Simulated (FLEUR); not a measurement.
# GdCd: which magnetic order is lowest, part 3 of 3

Aim: find out whether GdCd carries moments, and which collinear order costs least.

FLEUR MaX-R8.1; PBE with U = 6 eV on Gd f; all-electron FLAPW, Dirac cores, scalar-relativistic bands.

So far, largest spin moment in the muffin-tin sphere (μB): step 2 (start 1: ferro +) 7.35; step 3 (start 2: antiferro q=(0,0,1/2) +-) 7.30; step 4 (order 3, typed as antiferro q=(1/2,1/2,1/2) +-) 7.19.

## 6. Spin–orbit coupling, moments along [001]

Level of this step: PBE with U = 6 eV on Gd f; all-electron FLAPW, Dirac cores, scalar-relativistic bands with spin-orbit coupling (FLEUR).

Spin–orbit coupling ties the spins to the lattice and lets orbital moments form.

A new self-consistent run of the start ferro +, with the moments along z. Here n_mmp_mat seeds f states of whole m by Hund's three rules. The k list default-1 (kpts.xml, not shown) is a Γ-centred 6×6×6 mesh.

Input file inp.xml:

```
<?xml version="1.0" encoding="UTF-8" standalone="no"?>
<fleurInput fleurInputVersion="0.39">
   <comment>
      GdCd
   </comment>
   <calculationSetup>
      <cutoffs Kmax="3.6" Gmax="10.8" GmaxXC="10.8" numbands="76"/>
      <scfLoop itmax="130" minDistance="0.0001" maxIterBroyd="15" imix="Anderson" alpha="0.05" precondParam="0.0" spinf="2.0" sdNocoIR="T"/>
      <coreElectrons ctail="T" frcor="F" kcrel="0" coretail_lmax="0"/>
      <xcFunctional name="pbe" relativisticCorrections="F"/>
      <magnetism jspins="2"/>
      <soc l_soc="T" theta="0.0" phi="0.0" spav="F"/>
      <expertModes spex="0" secvar="F"/>
      <geometryOptimization l_f="F" forcealpha="1.0" forcemix="BFGS" epsdisp="0.00001" epsforce="0.00001"/>
      <ldaU l_linMix="F" mixParam="0.05" spinf="1.0"/>
   </calculationSetup>
   <cell>
      <bzIntegration valenceElectrons="36.0" mode="hist" fermiSmearingEnergy="0.00293995">
         <kPointListSelection listName="default-1"/>
         <xi:include xmlns:xi="http://www.w3.org/2001/XInclude" href="kpts.xml"> </xi:include>
      </bzIntegration>
      <xi:include xmlns:xi="http://www.w3.org/2001/XInclude" href="sym.xml"> </xi:include>
      <bulkLattice scale="1.0">
         <bravaisMatrix>
            <row-1>    7.1045892802777475     0.0000000000000000     0.0000000000000000</row-1>
            <row-2>    0.0000000000000000     7.1045892802777475     0.0000000000000000</row-2>
            <row-3>    0.0000000000000000     0.0000000000000000     7.1045892802777475</row-3>
         </bravaisMatrix>
      </bulkLattice>
   </cell>
   <atomSpecies>
      <species name="Gadolinium7.001" element="Gd" atomicNumber="64">
         <mtSphere radius="2.8" gridPoints="925" logIncrement="0.014"/>
         <atomicCutoffs lmax="10" lnonsphr="8"/>
         <electronConfig flipSpins="F">
            <coreConfig>(1s1/2) (2s1/2) (2p1/2) (2p3/2) (3s1/2) (3p1/2) (3p3/2) (4s1/2) (3d3/2) (3d5/2) (4p1/2) (4p3/2) (4d3/2) (4d5/2)</coreConfig>
            <valenceConfig>(5s1/2) (5p1/2) (5p3/2) (6s1/2) (4f5/2) (4f7/2) (5d3/2) (5d5/2)</valenceConfig>
            <stateOccupation state="(4f5/2)" spinUp="2.5005" spinDown="0.4995"/>
            <stateOccupation state="(4f7/2)" spinUp="4.0" spinDown="0.0"/>
            <stateOccupation state="(5d3/2)" spinUp="0.4" spinDown="0.0"/>
            <stateOccupation state="(5d5/2)" spinUp="0.6" spinDown="0.0"/>
         </electronConfig>
         <energyParameters s="6" p="6" d="5" f="4"/>
         <ldaU l="3" U="6.0" J="0.0" l_amf="F"/>
         <lo type="SCLO" l="0" n="5" eDeriv="0"/>
         <lo type="SCLO" l="1" n="5" eDeriv="0"/>
      </species>
      <species name="Cadmium (Cd)" element="Cd" atomicNumber="48">
         <mtSphere radius="2.8" gridPoints="925" logIncrement="0.014"/>
         <atomicCutoffs lmax="10" lnonsphr="8"/>
         <electronConfig flipSpins="F">
            <coreConfig>(1s1/2) (2s1/2) (2p1/2) (2p3/2) (3s1/2) (3p1/2) (3p3/2) (4s1/2) (3d3/2) (3d5/2)</coreConfig>
            <valenceConfig>(4p1/2) (4p3/2) (5s1/2) (4d3/2) (4d5/2)</valenceConfig>
         </electronConfig>
         <energyParameters s="5" p="5" d="4" f="4"/>
         <lo type="SCLO" l="1" n="4" eDeriv="0"/>
      </species>
   </atomSpecies>
   <atomGroups>
      <atomGroup species="Gadolinium7.001">
         <relPos label="                   1">1.000/2.000 1.000/2.000 1.000/2.000</relPos>
         <force calculate="T" relaxXYZ="TTT"/>
      </atomGroup>
      <atomGroup species="Cadmium (Cd)">
         <relPos label="                   2">.0000000000 .0000000000 .0000000000</relPos>
         <force calculate="T" relaxXYZ="TTT"/>
      </atomGroup>
   </atomGroups>
   <output dos="F" band="F" slice="F">
      <bandDOS minEnergy="-.5*Htr" maxEnergy="0.5*Htr" sigma="0.015" storeEVData="T"/>
      <plotting iplot="0" polar="F">
         <plot TwoD="T" vec1="  1.0  0.0  0.0" vec2="  0.0  1.0  0.0" vec3="  0.0  0.0  1.0" zero="  0.0  0.0  0.0" file="plot"/>
      </plotting>
      <moessbauerParams electricFieldGradient="F" isomerShift="F" coreHyperfine="F" valenceHyperfine="F"/>
   </output>
</fleurInput>
```

Input file crystal.txt:

```
GdCd
&input film=F cartesian=F /
3.75958674000  0.00000000000  0.00000000000
0.00000000000  3.75958674000  0.00000000000
0.00000000000  0.00000000000  3.75958674000
1.8897261246
1.0 1.0 1.0

2
64 0.50000000000  0.50000000000  0.50000000000 : 7.001
48 0.00000000000  0.00000000000  0.00000000000

&soc 0.0000000 0.0000000 /
&kpt div1=6 div2=6 div3=6 gamma=T /
```

Launch:

```bash
> OMP_NUM_THREADS=1 inpgen -f crystal.txt > inpgen.log  # inp.xml is then edited as shown
> OMP_NUM_THREADS=1 mpirun -n 4 fleur_MPI > fleur.log
```

Output:

```text
[banner, memory and clock lines left out]
Welcome to FLEUR        (www.flapw.de)
      MaX-Release 8.1          (www.max-centre.eu)

 ========== k-point set info ==========
 Selected k-point list: default-1
 k-point list type: mesh
 6 x 6 x 6
 Number of k points: 44

 [... set-up left out ...]
 Iteration:     1   Distance:      21.89078890 me/bohr^3
 Iteration:     2   Distance:      20.87319855 me/bohr^3
 Iteration:     3   Distance:       6.42317286 me/bohr^3
 Iteration:     4   Distance:       2.50435843 me/bohr^3
 Iteration:     5   Distance:       0.71276110 me/bohr^3
 Iteration:     6   Distance:       0.45192762 me/bohr^3
 Iteration:     7   Distance:       0.38537055 me/bohr^3
 Iteration:     8   Distance:       0.06563607 me/bohr^3
 Iteration:     9   Distance:       0.02883357 me/bohr^3
 Iteration:    10   Distance:       0.02937914 me/bohr^3
 Iteration:    11   Distance:       0.00591715 me/bohr^3
 Iteration:    12   Distance:       0.00283590 me/bohr^3
 Iteration:    13   Distance:       0.00182493 me/bohr^3
 Iteration:    14   Distance:       0.00028773 me/bohr^3
 Iteration:    15   Distance:       0.00021161 me/bohr^3
 Iteration:    16   Distance:       0.00020176 me/bohr^3
 Iteration:    17   Distance:       0.00012827 me/bohr^3
 Iteration:    18   Distance:       0.00003801 me/bohr^3

 ********************************************************************
 Run finished successfully
 Stop message:
   all done
 ********************************************************************

--- out.xml (last complete iteration) ---
<iteration numberForCurrentRun="   18" overallNumber="   18">
         [... left out ...]
         <bandgap value="0.0008936876" units="eV"/>
         <sumValenceSingleParticleEnergies value="-17.5639699519" units="Htr"/>
         <FermiEnergy value="0.2850830322" units="Htr"/>
         [... left out ...]
         <magneticMomentsInMTSpheres units="muBohr">
            <globalMagMoment atomType="1" vec="0.00000   0.00000   7.34103"/>
            <globalMagMoment atomType="2" vec="0.00000   0.00000   0.03233"/>
         </magneticMomentsInMTSpheres>
         <orbitalMomentsInMTSpheres units="muBohr">
            <globalMagMoment atomType="1" vec="0.00000   0.00000  -0.02854"/>
            <globalMagMoment atomType="2" vec="0.00000   0.00000   0.00162"/>
         </orbitalMomentsInMTSpheres>
         [... left out ...]
         <totalEnergy value="   -16876.6175743888" units="Htr">
            <sumOfEigenvalues value="   -10303.4567108871">
               <coreElectrons value="-10285.8927409352"/>
               <valenceElectrons value="-17.5639699519"/>
            </sumOfEigenvalues>
         [... left out ...]
            <freeEnergy value="-16876.6187780695"/>
            <extrapolationTo0K value="-16876.6181762291"/>
         </totalEnergy>
         [... left out ...]
         <ldaUDensityMatrixConvergence>
            <distance spin="1" distance="0.000000"/>
            <distance spin="2" distance="0.000000"/>
         </ldaUDensityMatrixConvergence>
         <densityConvergence units="me/bohr^3">
            <chargeDensity spin="1" distance="0.0000269589"/>
            <chargeDensity spin="2" distance="0.0000192245"/>
            <overallChargeDensity distance="0.0000380051"/>
            <spinDensity distance="0.0000273560"/>
         </densityConvergence>
      </iteration>
```

It took 53 s on 4 MPI ranks of Arm Neoverse V1, shared host; peak memory 0.37 GiB; 3.6 min of CPU time.

Spin moment in the muffin-tin sphere by atom:

| atom | spin moment in the muffin-tin sphere (μB) |
| --- | --- |
| Gd1 | 7.34 |
| Cd2 | 0.03 |

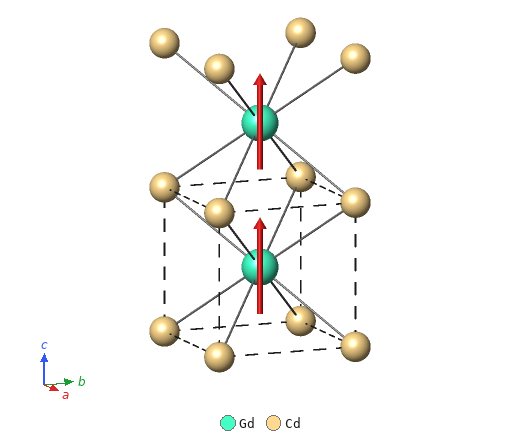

Spin moment in the muffin-tin sphere as arrows, the longest 7.34 μB. Up and down stand for the sign. Arrows give size and sign along the axis of quantisation, drawn up and down the page. 1×1×2 cells are drawn. Some periodic images of atoms are drawn too.

Numbers from this step:

```
free energy                                                       : -459236.1921 eV
program's band gap on this mesh (in a metal only a level spacing) : 8.94e-4 eV
magnetization                                                     : 7.732 μB
final state                                                       : ferromagnetic
orbital moment along the spin                                     : -0.02854 μB
```

Orbital moment in the sphere, along the spin axis by atom:

| atom | orbital moment in the sphere, along the spin axis (μB) |
| --- | --- |
| Gd1 | -0.0285 |
| Cd2 | 0.0016 |

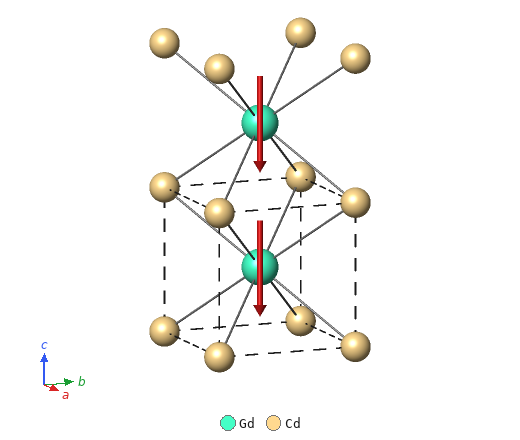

Orbital moment in the sphere, along the spin axis as arrows, the longest 0.0285 μB. Up and down stand for the sign. Arrows give size and sign along the axis of quantisation, drawn up and down the page. 1×1×2 cells are drawn. Some periodic images of atoms are drawn too.

## 7. Outcome

- lowest state found: ferromagnetic (typed ferro +)
- largest site spin moment: 7.35 μB
- next finished state: antiferromagnetic, 34.3 meV a seeded atom higher
- orbital moment on the atom of largest spin, along its spin (spin–orbit run): -0.0285 μB
- spin plus orbital moment: Gd 7.31 μB

The lowest state found is ferromagnetic, reached from the start ferro +, with moments up to 7.35 μB. The next finished state costs 34 meV a seeded atom. The shell is near half filling, where Hund's rules give no orbital moment. Only 3 starts were tried; other patterns of signs, canted and longer-period orders were not. The f shell is half filled, so the spin-only picture is fair.

[Logs and program files are shortened in this print: banners, set-up blocks, solver, clock and traceback lines can be left out without a mark of their own.]

[Logs are printed without paths, hosts, clocks, repeated set-up lines and the standing remarks that a program may print on its own settings, such as how far it seeks lower states.]

[Hosts, paths, dates, database ids (printed as entryN), source tags and the programs' standing remarks are cut or masked in the printed files.]

[Where a cell is said to come from a database of computed structures, the database is the Materials Project.]
